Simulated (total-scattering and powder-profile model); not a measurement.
# G(r) of MgCd with X-rays and with neutrons

MgCd (space group Pmmn, No. 59), a = 3.215 Å, b = 5.086 Å and c = 5.217 Å (computed by DFT). Both functions were computed from this structure, cut at Q = 25 Å⁻¹.

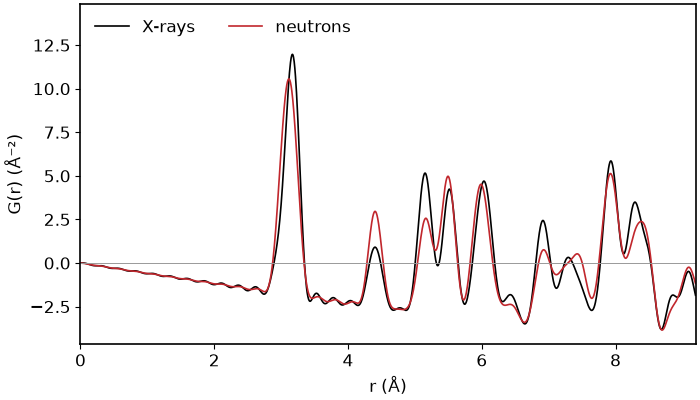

Every pair of atoms contributes at the same distance to both curves, but not with the same weight, since it counts by the product of what both atoms scatter. Cd–Cd pairs, nearest at 3.18 Å, have a weight of 2.56 with X-rays and 0.90 with neutrons (1 would be a pair of average scatterers). X-rays weigh atoms by their electrons (Cd 48 and Mg 12), neutrons by nuclear scattering lengths (Cd 4.9 fm and Mg 5.4 fm). The run says nothing on whether this crystal structure is the stable one.
